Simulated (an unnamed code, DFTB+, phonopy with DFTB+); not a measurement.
**CoSi2 (Fm-3m): cheap methods against DFT phonons**

Aim: how near do cheap force models come to DFT for the phonons of CoSi2 (Fm-3m)?

Calculated with the unnamed code; DFT PBE, scalar-relativistic, plane waves, PAW (first level).

The database entry behind the starting cell differs from later determinations by our own check (0.1 to 0.3 % short, probably kX units), so it need not match the best structure at ambient conditions.

### Step 1. Starting point

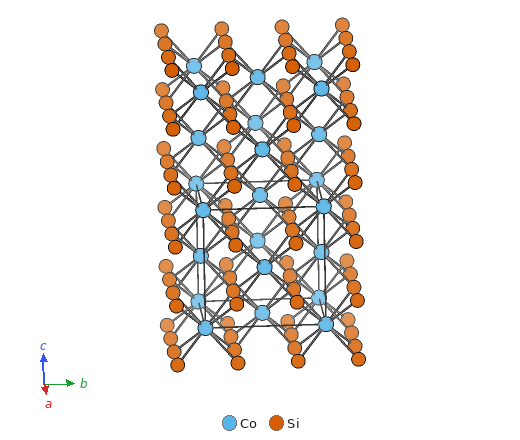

The cell as given, slightly off an axis (cobalt blue, silicon orange). 1×1×2 cells are drawn. This picture shows the conventional cell, with its axes. Some periodic images of atoms are drawn too.

### Step 2. A probe with smearing

A cheap run with smearing and empty bands tells whether the crystal has a gap, which sets the smearing width and the k meshes later on.

File input.yaml:

```yaml
crystal:
  lattice:
    - [-2.678, 0.0, 2.678]
    - [0.0, 2.678, 2.678]
    - [-2.678, 2.678, 0.0]
  atoms:
    - { symbol: Co, position: [0.0, 0.0, 0.0] }
    - { symbol: Si, position: [0.75, 0.75, 0.75] }
    - { symbol: Si, position: [0.25, 0.25, 0.25] }
kpoints:
  mp_grid: { grid: [6, 6, 6] }
hamiltonian:
  xc: pbe
scf:
  occupations: { method: gaussian, width: 0.1 }
output:
  forces: true
  stress: true
  eigenvalues: true
```

Launch:

```
$ dft run input.yaml --threads 2 --pin off --max-ram 5120MiB --backend cpu --events-out ev --progress --plain --runs-dir out
```

Numbers of over 12 decimals in the logs are rounded to 6 here.

What it wrote:

```text
Engine: dft, x86_64-unknown-linux-gnu
Pseudopotentials: kind: paw
Pseudopotential: Co, paw, valence charge 17, recommended cutoff 420 eV (normal), Co.paw
Pseudopotential: Si, paw, valence charge 4, recommended cutoff 420 eV (normal), Si.paw
Functional definition: PBE
  parameter kappa = 0.804
  parameter beta = 0.066725
  exchange = pbe_x(kappa = kappa, mu = beta*pi^2/3)
  correlation = pbe_c(beta = beta)
Crystal: 3 atoms, lattice volume = 38.412 Å³
Basis set: ecut = 420 eV, 749 PW (Γ), exchange–correlation on 54×54×54 points (8 copies of the dense FFT grid, shifted against one another)
Bands: 17, of which v1, the nominal top of the filled ones, is band 13 counted from 1 (12 counted from 0)
Symmetry: 48 space group operations
Space group: Fm-3m (ITA 225), of the structure as read, at distance tolerance 3.4e-5 Å
k-points: 16 of 216
Non-local potential: Co, projectors of the file, l = 0: 3, l = 1: 2, l = 2: 3, l = 3: 1
[...]
E_ewald      = -2318.486437
  E_smearing   = -0.008633  (= −TS)
  E_closure    = 0.000000  (closes the sum)
  Σ components = -6399.170240   (vs F -6399.170240, Δ=0.00e0)
--- Forces (eV/Å), atoms counted from 1 ---
  atom   1  Co     0.00000000    -0.00000000    -0.00000000
  atom   2  Si     0.00000000    -0.00000000     0.00000000
  atom   3  Si     0.00000000     0.00000000     0.00000000
  max |Σ_I F_I| component: 1.02e-16 eV/Å
--- Stress (GPa, compression-positive) ---
        0.427974       0.000000       0.000000
       -0.000000       0.427974       0.000000
        0.000000       0.000000       0.427974
  P = ⅓ Tr σ = 0.4280 GPa (4.280 kbar)
--- Band table (eV; the first three rows and the last of 16) ---
  k-point 0: bands = [... 9 lower, 10.9844, 13.6399, 16.3085, 16.3085, 16.3085, 16.3232, 16.3232, 16.3232]
  k-point 1: bands = [... 9 lower, 10.8817, 13.0631, 14.6717, 14.8310, 14.8310, 17.2217, 17.2217, 17.9132]
  k-point 2: bands = [... 9 lower, 10.9087, 11.2821, 13.3371, 13.3371, 15.4814, 16.5202, 16.5202, 17.2498]
  k-point 15: bands = [... 9 lower, 10.8210, 10.9413, 11.4248, 12.0571, 15.3470, 17.2908, 18.1418, 21.3446]
[key lines of the parts left out:]
SCF converged after 7 iterations
Free energy (F): -6399.170240 eV
Fermi energy:    13.014867 eV
```

Run time: 0.23 s. Hardware: 2 threads of AMD EPYC 9R45, shared host; peak memory 0.34 GiB; 0.37 s of CPU time.

Worked out from the results:

```yaml
pressure: 0.4280 GPa
volume_per_atom: 12.80 Å³
gap_on_the_k_mesh: 0 eV
```

No gap opens on this mesh, so smearing is kept; the start stands at 0.43 GPa.

### Step 3. Relaxation

Harmonic phonons need atoms free of forces, and the cell at zero pressure is wanted, so the reference level first brings cell and atoms to rest.

input.yaml, the sections that differ from step 2:

```yaml
kpoints:
  mp_grid: { grid: [12, 12, 12] }
output:
  forces: true
  stress: true
  eigenvalues: true
  write_density: true
  write_potential: true
  elf: true
  volumetric_format: npy
relax:
  adjacent_minimum: "off"
  f_tol: 0.005
  max_steps: 80
  cell: { stress_tol: 0.05 }
# crystal, hamiltonian, scf: as in step 2
```

What it wrote:

```text
[...]
Crystal: 3 atoms, lattice volume = 38.412 Å³
Basis set: ecut = 420 eV, 749 PW (Γ), exchange–correlation on 54×54×54 points (8 copies of the dense FFT grid, shifted against one another)
Bands: 17, of which v1, the nominal top of the filled ones, is band 13 counted from 1 (12 counted from 0)
Symmetry: 48 space group operations
[...]
k-points: 72 of 1728
[...]
SCF iter   1: F=—  HF=-6399.179572 eV  |F-HF|=—  |Δ(HF+E_count)|=         —  Δρ=6.48e-3  dr2=1.62e-2  ethr=1.77e-3  ⟨swp⟩=5.1  Hψ=6289  notcnv=0
[...]
SCF iter   8: F=-6399.178635 eV  HF=-6399.178635 eV  |F-HF|=2.18e-8  |Δ(HF+E_count)|=   2.21e-8  Δρ=1.05e-5  dr2=2.74e-8  ethr=4.00e-10  ⟨swp⟩=8.6  Hψ=6730  notcnv=0
SCF 1 converged in 8 iterations: F = -6399.178635 eV  dr2 = 2.74e-8
[...]
relax step   1: F+E_penalty+E_count = -6399.17863462 eV  Δ(F+E_penalty+E_count) = +0.000e0 eV  max|allowed force component| = 1.542e-17 eV/Å  Δτ_max = 0.0000 Å  P = +0.376 GPa  Ω = 38.412 Å³  (8 SCF iters, dr2 threshold 1.00e-7 eV, accepted)
[...]
relax step   2: F+E_penalty+E_count = -6399.17869117 eV  Δ(F+E_penalty+E_count) = -5.654e-5 eV  max|allowed force component| = 7.247e-17 eV/Å  Δτ_max = 0.0000 Å  P = +0.157 GPa  Ω = 38.458 Å³  energy of the carried Pulay correction = -2.050e-5 eV  (6 SCF iters, dr2 threshold 3.00e-7 eV, accepted)
[...]
relax step   4: F+E_penalty+E_count = -6399.17872322 eV  Δ(F+E_penalty+E_count) = -3.037e-5 eV  max|allowed force component| = 1.496e-16 eV/Å  Δτ_max = 0.0000 Å  P = +0.002 GPa  Ω = 38.491 Å³  stress off target by 2.50e-3 GPa  SCF on the basis re-selected at this cell (its energy is not comparable with the rows above)  (8 SCF iters)
basis re-selected at this cell: Δ(F+E_penalty+E_count) = -3.037e-5 eV, ΔP = +0.002 GPa vs the last step (what re-selecting the basis moved, of the pressure what is left beyond the Pulay correction that the steps carried, after the strain that the cell walked since its last selection, with what the two solves' SCF thresholds leave and, on support functions, any second-order correction that the steps lacked; it is no m [...]
SCF converged after 8 iterations
Free energy (F): -6399.178723 eV
[...]
Internal energy: -6399.174201 eV  (E = F + TS)
E sigma→0 (E₀):  -6399.176462 eV
Entropy (-TS):   -0.004523 eV (-1.508 meV/atom)
Fermi energy:    12.831407 eV
[...]
--- Stress (GPa, compression-positive) ---
        0.002497       0.000000      -0.000000
       -0.000000       0.002497       0.000000
       -0.000000       0.000000       0.002497
  P = ⅓ Tr σ = 0.0025 GPa (0.025 kbar)
--- Band table (eV; the first three rows and the last of 72) ---
  k-point 0: bands = [... 9 lower, 10.9516, 13.5864, 16.2742, 16.2742, 16.2742, 16.2770, 16.2770, 16.2770]
  k-point 1: bands = [... 9 lower, 10.9197, 13.6755, 14.8554, 15.5261, 15.5261, 17.0450, 17.0450, 17.7937]
  k-point 2: bands = [... 9 lower, 10.8494, 13.0240, 14.6233, 14.7925, 14.7925, 17.1776, 17.1776, 17.8705]
  k-point 71: bands = [... 9 lower, 10.5589, 10.9077, 11.4064, 12.1784, 16.4793, 16.4793, 18.6773, 19.4531]
--- Relaxed structure (3 steps of the walk, 3 accepted, 1 SCFs on fresh bases) ---
  F+E_penalty+E_count = -6399.17872322 eV   max|allowed force component| = 1.496e-16 eV/Å   (the final SCF, on the basis selected at the relaxed cell)
  cell:  # Å, volume = 38.4912 Å³
    - [-2.679851, 0, 2.679851]
    - [0, 2.679851, 2.679851]
    - [-2.679851, 2.679851, 0]
  atoms:
    - { symbol: Co, position: [0, 0, 0] }
    - { symbol: Si, position: [0.75, 0.75, 0.75] }
    - { symbol: Si, position: [0.25, 0.25, 0.25] }
```

The job ended after 2.2 s (2 threads; peak memory 0.43 GiB).

Little changed from the start: no atom moved by 0.005 Å and no cell edge by 0.1 %.

Worked out from the results:

* pressure: 0.002497 GPa
* volume per atom: 12.83 Å³

### Step 4. Tight relaxation

Linear response wants forces and stress near zero, so the relaxation is tightened. Mesh or smearing change with it, which can move the cell a little.

File input.yaml:

```yaml
crystal:
  lattice:
    - [-2.6798507343, 0.0, 2.6798507343]
    - [0.0, 2.6798507343, 2.6798507343]
    - [-2.6798507343, 2.6798507343, 0.0]
  atoms:
    - { symbol: Co, position: [0.0, 0.0, 0.0] }
    - { symbol: Si, position: [0.75, 0.75, 0.75] }
    - { symbol: Si, position: [0.25, 0.25, 0.25] }
kpoints:
  mp_grid: { grid: [12, 12, 12] }
hamiltonian:
  xc: pbe
scf:
  occupations: { method: methfessel_paxton, width: 0.15 }
output:
  forces: true
  stress: true
  eigenvalues: true
relax:
  adjacent_minimum: "off"
  f_tol: 0.001
  max_steps: 60
  cell: { stress_tol: 0.01 }
```

What it wrote:

```text
[...]
Crystal: 3 atoms, lattice volume = 38.491 Å³
Basis set: ecut = 420 eV, 749 PW (Γ), exchange–correlation on 54×54×54 points (8 copies of the dense FFT grid, shifted against one another)
Bands: 17, of which v1, the nominal top of the filled ones, is band 13 counted from 1 (12 counted from 0)
Symmetry: 48 space group operations
[...]
k-points: 72 of 1728
[...]
SCF iter   1: F=—  HF=-6399.177126 eV  |F-HF|=—  |Δ(HF+E_count)|=         —  Δρ=6.35e-3  dr2=1.56e-2  ethr=1.77e-3  ⟨swp⟩=5.0  Hψ=6200  notcnv=0
[...]
SCF iter   8: F=-6399.176259 eV  HF=-6399.176259 eV  |F-HF|=1.57e-8  |Δ(HF+E_count)|=   1.33e-8  S|Δr|=    0.00e0  Δρ=8.92e-6  dr2=1.94e-8  ethr=4.00e-10  ⟨swp⟩=4.7  Hψ=4097  notcnv=0
SCF 1 converged in 8 iterations: F = -6399.176259 eV  dr2 = 1.94e-8
[...]
relax step   1: F+E_penalty+E_count = -6399.17625895 eV  Δ(F+E_penalty+E_count) = +0.000e0 eV  max|allowed force component| = 2.159e-17 eV/Å  Δτ_max = 0.0000 Å  P = -0.011 GPa  Ω = 38.491 Å³  (8 SCF iters, dr2 threshold 1.00e-7 eV, accepted)
[...]
relax step   2: F+E_penalty+E_count = -6399.17625962 eV  Δ(F+E_penalty+E_count) = -6.715e-7 eV  max|allowed force component| = 8.635e-17 eV/Å  Δτ_max = 0.0000 Å  P = -0.005 GPa  Ω = 38.490 Å³  energy of the carried Pulay correction = +5.911e-7 eV  (4 SCF iters, dr2 threshold 2.88e-10 eV, accepted)
[...]
relax step   3: F+E_penalty+E_count = -6399.17625962 eV  Δ(F+E_penalty+E_count) = -1.000e-11 eV  max|allowed force component| = 8.327e-17 eV/Å  Δτ_max = 0.0000 Å  P = -0.005 GPa  Ω = 38.490 Å³  stress off target by 4.91e-3 GPa  SCF on the basis re-selected at this cell (its energy is not comparable with the rows above)  (7 SCF iters)
[...]
SCF converged after 7 iterations
Stability not checked: this state was not tested for a lower state beside it, because cold or Methfessel-Paxton smearing, or corrected tetrahedra, fill the levels in a way that the test cannot read (fill_not_monotonic; see scf.lower_state_search)
Free energy (F): -6399.176260 eV
[...]
Internal energy: -6399.177517 eV  (E = F + TS)
E sigma→0 (E₀):  -6399.176574 eV
Entropy (-TS):   0.001258 eV (0.419 meV/atom)
Fermi energy:    12.826447 eV
[...]
--- Stress (GPa, compression-positive) ---
       -0.004907       0.000000       0.000000
        0.000000      -0.004907       0.000000
        0.000000       0.000000      -0.004907
  P = ⅓ Tr σ = -0.0049 GPa (-0.049 kbar)
--- Band table (eV; the first three rows and the last of 72) ---
  k-point 0: bands = [... 9 lower, 10.9523, 13.5873, 16.2749, 16.2749, 16.2749, 16.2779, 16.2779, 16.2779]
  k-point 1: bands = [... 9 lower, 10.9203, 13.6764, 14.8561, 15.5269, 15.5269, 17.0458, 17.0458, 17.7945]
  k-point 2: bands = [... 9 lower, 10.8501, 13.0247, 14.6241, 14.7932, 14.7932, 17.1784, 17.1784, 17.8712]
  k-point 71: bands = [... 9 lower, 10.5595, 10.9085, 11.4072, 12.1791, 16.4801, 16.4801, 18.6780, 19.4538]
--- Relaxed structure (2 steps of the walk, 2 accepted, 1 SCFs on fresh bases) ---
[...]
cell:  # Å, volume = 38.4899 Å³
    - [-2.679820, 0, 2.679820]
    - [0, 2.679820, 2.679820]
    - [-2.679820, 2.679820, 0]
  atoms:
    - { symbol: Co, position: [0, 0, 0] }
    - { symbol: Si, position: [0.750000, 0.750000, 0.750000] }
    - { symbol: Si, position: [0.25, 0.25, 0.25] }
```

It took 1.6 s on 2 threads; peak memory 0.42 GiB.

Little changed from the start: no atom moved by 0.005 Å and no cell edge by 0.1 %.

Worked out from the results:

* pressure: -0.004907 GPa

The pressure is down to 0.005 GPa, small enough for phonons.

### Step 5. Linear response in the unnamed code

Linear response needs no supercell and no finite shift, so it serves as the reference.

File input.yaml:

```yaml
crystal:
  lattice:
    - [-2.6798197573, 0.0, 2.6798197573]
    - [0.0, 2.6798197573, 2.6798197573]
    - [-2.6798197573, 2.6798197573, 0.0]
  atoms:
    - { symbol: Co, position: [0.0, 0.0, 0.0] }
    - { symbol: Si, position: [0.75, 0.75, 0.75] }
    - { symbol: Si, position: [0.25, 0.25, 0.25] }
kpoints:
  mp_grid: { grid: [12, 12, 12] }
hamiltonian:
  xc: pbe
scf:
  occupations: { method: methfessel_paxton, width: 0.15 }
output:
  eigenvalues: true
phonons:
  method: dfpt
  qmesh: [3, 3, 3]
  temperatures: { t_max: 1000, t_step: 50 }
  qpath:
    path:
      - [[0.0, 0.0, 0.0], [0.0, 0.5, 0.5], [0.0, 0.625, 0.375]]
      - [[-0.375, 0.375, 0.0], [0.0, 0.0, 0.0], [0.0, 0.5, 0.0], [-0.25, 0.5, 0.25], [0.0, 0.5, 0.5]]
    npoints: 12
```

What it wrote:

```text
[...]
Crystal: 3 atoms, lattice volume = 38.490 Å³
Basis set: ecut = 420 eV, 749 PW (Γ), exchange–correlation on 54×54×54 points (8 copies of the dense FFT grid, shifted against one another)
Bands: 17, of which v1, the nominal top of the filled ones, is band 13 counted from 1 (12 counted from 0)
Symmetry: 48 space group operations
k-points: 72 of 1728
[...]
SCF iter   1: F=—  HF=-6399.177118 eV  |F-HF|=—  |Δ(HF+E_count)|=         —  Δρ=6.35e-3  dr2=1.56e-2  ethr=1.77e-3  ⟨swp⟩=5.0  Hψ=6200  notcnv=0
[...]
SCF iter   9: F=-6399.176260 eV  HF=-6399.176260 eV  |F-HF|=1.82e-12  |Δ(HF+E_count)|=   1.72e-9  S|Δr|=    0.00e0  Δρ=1.52e-7  dr2=4.87e-12  ethr=1.00e-12  ⟨swp⟩=6.6  Hψ=6705  notcnv=0
SCF 1 converged in 9 iterations: F = -6399.176260 eV  dr2 = 4.87e-12
[...]
phonons: the bands overlap, so this run is a metal and interpolates without the dipole-dipole term. If the crystal is really an insulator or semiconductor, its LO-TO splitting is missing
NSCF: frozen V_eff on 72 k-points
[...]
DFPT response loops at q = (0, 0, 0) (fractional): preconditioner auto → Kerker (q_TF=auto, 2.539 Å⁻¹) (partly filled bands, converged f_vac=0.000); β = 1.00, the filter's whole step (`scf.mixing.beta` (0.50) is not read by the response loops under this deck's `scf.mixing.preconditioner`; to damp them name `kerker` or `kerker_dos`, under which they read `scf.mixing.beta`, and type it under 1.00, their step now; both keys bind the ground state too); Broyden in place of MSR1
[...]
SCF converged after 9 iterations
[...]
Free energy (F): -6399.176260 eV
[...]
Internal energy: -6399.177517 eV  (E = F + TS)
E sigma→0 (E₀):  -6399.176574 eV
Entropy (-TS):   0.001258 eV (0.419 meV/atom)
Fermi energy:    12.826448 eV
[...]
--- Band table (eV; the first three rows and the last of 72) ---
  k-point 0: bands = [... 9 lower, 10.9523, 13.5873, 16.2749, 16.2749, 16.2749, 16.2779, 16.2779, 16.2779]
  k-point 1: bands = [... 9 lower, 10.9203, 13.6764, 14.8561, 15.5269, 15.5269, 17.0458, 17.0458, 17.7945]
  k-point 2: bands = [... 9 lower, 10.8501, 13.0247, 14.6241, 14.7932, 14.7932, 17.1784, 17.1784, 17.8712]
  k-point 71: bands = [... 9 lower, 10.5595, 10.9085, 11.4072, 12.1791, 16.4801, 16.4801, 18.6780, 19.4538]
--- Phonons (Γ-DFPT): 2 representative perturbations + reference (Σ response iterations 6) ---
  ASR residual: 1.168e-4 → 0.000e0 eV/Å²; symmetrization residual: 1.710e-6 eV/Å²
  ASR residual per site (eV/Å²): 1.17e-4 3.90e-5 3.90e-5
  Γ frequencies (cm⁻¹): 0.00 0.00 0.00 330.87 330.87 330.87 331.75 331.75 331.75
--- Phonons (arbitrary-q DFPT): 4 irreducible q on the 3×3×3 mesh ---
  q = [0.0000, 0.0000, 0.0000] (star 1, of the zone-centre solve; hermiticity 2.95e-7, symmetrization 1.19e-13): 0.00 0.00 0.00 330.87 330.87 330.87 331.75 331.75 331.75
  q = [0.0000, 0.0000, 0.3333] (star 8, 2 solved perturbations on 936 of 1728 k-point pairs; hermiticity 2.87e-7, symmetrization 3.60e-12): 99.56 99.56 234.86 307.87 307.87 309.98 350.87 350.87 361.95
  q = [0.0000, 0.3333, 0.3333] (star 6, 4 solved perturbations in 1608 linear systems a pass and spin channel, the states on 510 of 1728 k-point pairs; hermiticity 1.92e-7, symmetrization 1.32e-11): 149.79 149.79 244.99 280.73 280.73 284.56 369.32 369.32 373.72
[...]
sum rule: each row above includes the acoustic sum rule's correction from the zone centre's row sums; it moved no ω² by more than (0.73 cm⁻¹)²
  mesh force constants: q→R imaginary residual 1.54e-16; ASR residual 1.168e-4 → 0.000e0 eV/Å²; symmetrization residual 5.329e-15 eV/Å²
  interpolated dispersion: 74 rows × 9 modes
  density of states and harmonic sums: on the 21×21×21 q-mesh, interpolated from the force constants of a 3×3×3 supercell (no non-analytic term)
  largest difference from the sums on the solved wave vectors: F 2.12e-2 eV, S 3.07e-5 and C_V 9.55e-6 eV/K
  zero-point energy: 0.155445 eV/cell   skipped modes (ω ≤ 0): 3   left out of the sums: 3.60e-5 of the cell's modes: C_V's classical limit lies that fraction below 3 k_B per atom; for a crystal, a wire or a layer, F and S can be off by more, and a phonons.interpolated_qmesh denser along its periods is the remedy for the sampling
```

The job ended after 81 s (2 threads; peak memory 1.7 GiB).

Numbers from this step:

| Property | Result |
| --- | --- |
| sum-rule residual before enforcement | 1.17e-4 eV/Å² |
| lowest frequency on the path | 0 cm⁻¹ |
| share of modes beyond 3i cm⁻¹ on the dense interpolated mesh | 0 |
| mean frequency | 278.6 cm⁻¹ |
| Debye temperature (second moment) | 541 K |
| logarithmic mean frequency | 261.1 cm⁻¹ |
| highest optical zone-centre mode (no LO-TO term) | 331.8 cm⁻¹ |
| lowest optical zone-centre mode | 330.9 cm⁻¹ |
| lowest mode on the q mesh (acoustic ones at the zone centre apart) | 99.56 cm⁻¹ |
| zero-point energy per atom | 51.81 meV |
| heat capacity at 300 K | 21.33 J/(mol atoms K) |
| vibrational entropy at 300 K | 21.25 J/(mol atoms K) |

Frequencies (cm⁻¹) at each irreducible wavevector; negative means imaginary. Frequencies by wavevector:

| q (fractions) | star | mode 1 | mode 2 | mode 3 | mode 4 | mode 5 | mode 6 | mode 7 | mode 8 | mode 9 |
| --- | --- | --- | --- | --- | --- | --- | --- | --- | --- | --- |
| 0 0 0 | 1 | 0 | 0 | 0 | 330.9 | 330.9 | 330.9 | 331.8 | 331.8 | 331.8 |
| 0 0 0.3333 | 8 | 99.56 | 99.56 | 234.9 | 307.9 | 307.9 | 310 | 350.9 | 350.9 | 361.9 |
| 0 0.3333 0.3333 | 6 | 149.8 | 149.8 | 245 | 280.7 | 280.7 | 284.6 | 369.3 | 369.3 | 373.7 |
| 0 0.3333 -0.3333 | 12 | 146.7 | 224 | 240 | 263.3 | 288.6 | 325.2 | 360.8 | 365.9 | 377.4 |

No LO-TO term; unit eigenvectors of the mass-weighted matrix. Modes at Γ, with each element's share of the kinetic energy:

| mode | frequency (cm⁻¹) | Co % | Si % |
| --- | --- | --- | --- |
| 1 | 0.0 | 51 | 49 |
| 2 | 0.0 | 51 | 49 |
| 3 | 0.0 | 51 | 49 |
| 4 | 330.9 | 49 | 51 |
| 5 | 330.9 | 49 | 51 |
| 6 | 330.9 | 49 | 51 |
| 7 | 331.7 | 0 | 100 |
| 8 | 331.7 | 0 | 100 |
| 9 | 331.7 | 0 | 100 |

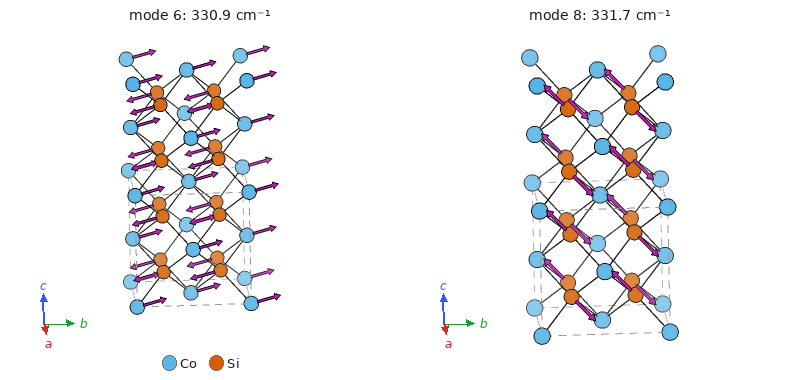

Displacement patterns of modes 6 and 8 at Γ; arrows are exaggerated. 1×1×2 conventional cells are drawn. Some periodic images of atoms are drawn too.

The lowest mode on the 3×3×3 mesh, acoustic ones at Γ apart, lies at 100 cm⁻¹.

(Part 1 of 3 ends here.)

[Host names and launcher messages were left out of these logs when they were recorded.]

[Logs are printed without paths, hosts, clocks, repeated set-up lines and the standing remarks that a program may print on its own settings, such as how far it seeks lower states.]

[Hosts, paths, dates, database ids (printed as entryN), source tags and the programs' standing remarks are cut or masked in the printed files.]
